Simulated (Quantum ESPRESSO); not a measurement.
# E(M) of CaMn2P2, part 2 of 2

How stiff is the total moment of CaMn2P2, and does E(M) have further minima?

Quantum ESPRESSO 7.5; PBEsol; plane waves with GBRV 1.5 PBEsol potentials, no spin-orbit coupling.

So far, absolute magnetization (μB): step 2 (No moment imposed) 4.30; step 4 (Kohn–Sham states 37, tot magnetization 0.513, fixed moment …) 0.683.

## (5) Moment fixed at 1.025 μB

pw.in reads:

```
&CONTROL
  calculation = 'scf'
  prefix = 'pwscf'
  outdir = './tmp'
  pseudo_dir = './pseudo'
  disk_io = 'nowf'
/
&SYSTEM
  ibrav = 0
  celldm(1) = 8
  nat = 5
  ntyp = 3
  ecutwfc = 40
  ecutrho = 280
  nbnd = 38
  occupations = 'smearing'
  smearing = 'fd'
  degauss = 0.00734986
  nspin = 2
  starting_magnetization(1) = 0
  starting_magnetization(2) = 0.0342
  starting_magnetization(3) = 0
  tot_magnetization = 1.025
/
&ELECTRONS
  conv_thr = 1d-08
  electron_maxstep = 150
  mixing_beta = 0.3
/
ATOMIC_SPECIES
Ca     40.0780 ca_pbesol_v1.uspp.F.UPF
Mn     54.9380 mn_pbesol_v1.5.uspp.F.UPF
P      30.9738 p_pbesol_v1.5.uspp.F.UPF
CELL_PARAMETERS alat
   0.8963336499612    0.0000000000000    0.0000000000000
  -0.4481668249806    0.7762477111383    0.0000000000000
   0.0000000000000    0.0000000000000    1.6019548509155
ATOMIC_POSITIONS crystal
Ca      0.0000000000    0.0000000000    0.0000000000
Mn      0.3333333300    0.6666666700    0.6166500000
Mn      0.6666666700    0.3333333300    0.3833500000
P       0.6666666700    0.3333333300    0.7180050000
P       0.3333333300    0.6666666700    0.2819950000
K_POINTS automatic
8 8 4 0 0 0
```

On the command line:

```
> OMP_NUM_THREADS=1 mpirun -n 2 pw.x -nk 2 -in pw.in > pw.out
```

What it wrote:

```text
     [... lines left out ...]
Program PWSCF v.7.5 starts
     [... lines left out ...]
     number of atoms/cell      =            5
     [... lines left out ...]
     number of electrons       =        50.00 (up:  25.51, down:  24.49)
     number of Kohn-Sham states=           38
     kinetic-energy cutoff     =      40.0000  Ry
     charge density cutoff     =     280.0000  Ry
     scf convergence threshold =      1.0E-08
     [... lines left out ...]
     12 Sym. Ops., with inversion, found
     [... lines left out ...]
     number of k points=    35  Fermi-Dirac smearing, width (Ry)=  0.0073
     [... lines left out ...]
     iteration # 15     ecut=    40.00 Ry     beta= 0.30
     [... lines left out ...]
     Magnetic moment per site  (integrated on atomic sphere of radius R)
     atom   1 (R=0.283)  charge=  8.3508  magn= -0.0182
     atom   2 (R=0.221)  charge= 12.8576  magn=  0.5463
     atom   3 (R=0.221)  charge= 12.8576  magn=  0.5463
     atom   4 (R=0.221)  charge=  2.6699  magn= -0.0323
     atom   5 (R=0.221)  charge=  2.6699  magn= -0.0323
     [... lines left out ...]
     the spin up/dw Fermi energies are    10.7304   10.9048 ev
!    total energy              =    -528.20265867 Ry
     estimated scf accuracy    <          8.8E-10 Ry
     smearing contrib. (-TS)   =      -0.01512118 Ry
     [... lines left out ...]
     total magnetization       =     1.03 Bohr mag/cell
     absolute magnetization    =     1.35 Bohr mag/cell
     convergence has been achieved in  15 iterations
```

Elapsed: 84 s, on 2 MPI ranks of Intel Xeon 6975P-C (Granite Rapids), shared host; peak memory 0.41 GiB.

This step gave:

```
magnetization                                 : 1.025 μB
absolute magnetization                        : 1.349 μB
half the difference of the two Fermi energies : -87.2 meV
largest moment                                : 0.5463 μB
```

## (6) The curve

The runs not shown differ in the target, the start and the number of states alone. The point at 3.80 μB is the free run, entered with slope zero.

Table of energy over the lowest by total spin moment:

```
total spin moment (μB a cell)  energy over the lowest (meV a cell)
                         0.00                                  324
                         0.51                                  311
                         1.02                                  276
                         1.54                                  224
                         2.05                                  160
                         2.56                                 93.8
                         3.08                                 37.0
                         3.59                                 3.37
                         3.80                                    0
                         4.10                                 7.37
                         4.61                                 55.0
                         5.13                                  149
```

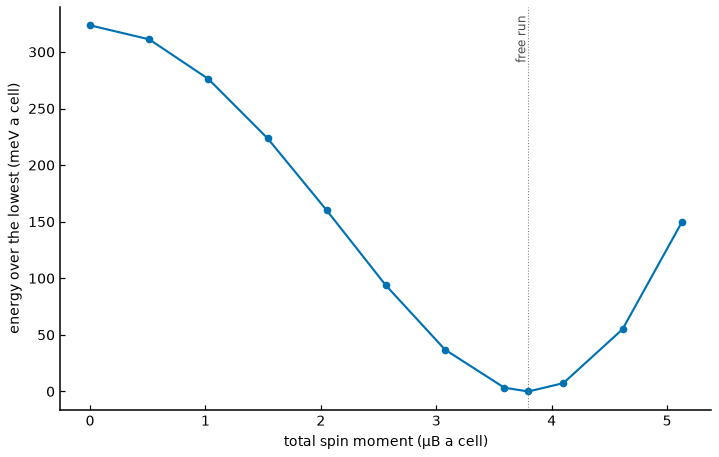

Energy over the lowest, plotted against total spin moment.

dE/dM against total spin moment:

```
total spin moment (μB a cell)  dE/dM (meV/μB)
                         0.00         -0.0243
                         0.51           -47.6
                         1.02           -87.2
                         1.54            -115
                         2.05            -130
                         2.56            -124
                         3.08           -93.3
                         3.59           -32.0
                         3.80               0
                         4.10            48.9
                         4.61             138
                         5.13             231
```

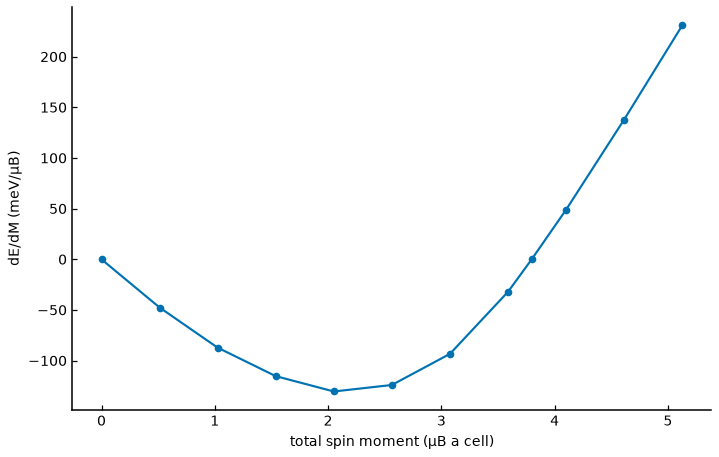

dE/dM against total spin moment.

The largest site moment by total spin moment:

```
total spin moment (μB a cell)  largest site moment (μB)
                         0.00                    3.9e-5
                         0.51                     0.275
                         1.02                     0.546
                         1.54                     0.811
                         2.05                      1.07
                         2.56                      1.31
                         3.08                      1.54
                         3.59                      1.75
                         3.80                      1.83
                         4.10                      1.94
                         4.61                      2.12
                         5.13                      2.29
```

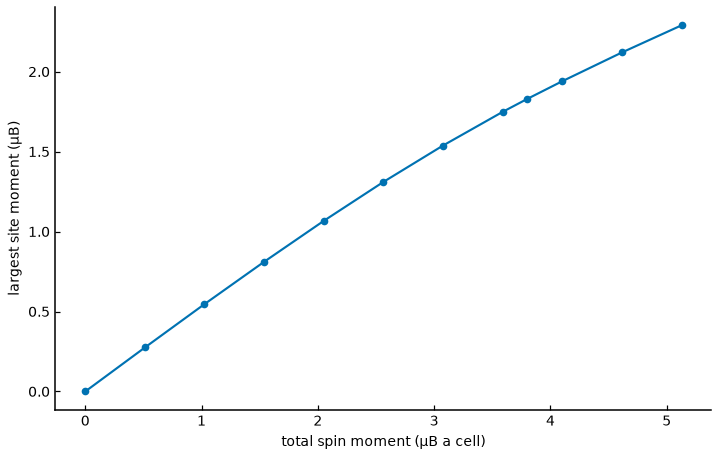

Largest site moment against total spin moment.

## (7) Summary of results

```json
{"moment of the free run": "3.80 μB a cell", "energy at zero total moment": "324 meV a cell over the lowest", "ΔE/ΔM² from the lowest point to 4.10 and to 3.59 μB": "80 and 77 meV/μB²"}
```

In words: At zero total moment the site moments vanish, so the 324 meV a cell is the energy of forming them. The points show one minimum alone. All runs start parallel; opposed orders may lie lower. Energies are free energies at an electronic temperature of 1160 K, which lowers moments and differences where the moments are itinerant.

[Logs and program files are shortened in this print: banners, set-up blocks, solver, clock and traceback lines can be left out without a mark of their own.]

[Logs are printed without paths, hosts, clocks, repeated set-up lines and the standing remarks that a program may print on its own settings, such as how far it seeks lower states.]

[Hosts, paths, dates, database ids (printed as entryN), source tags and the programs' standing remarks are cut or masked in the printed files.]

[Where a cell is said to come from a database of computed structures, the database is the Materials Project.]
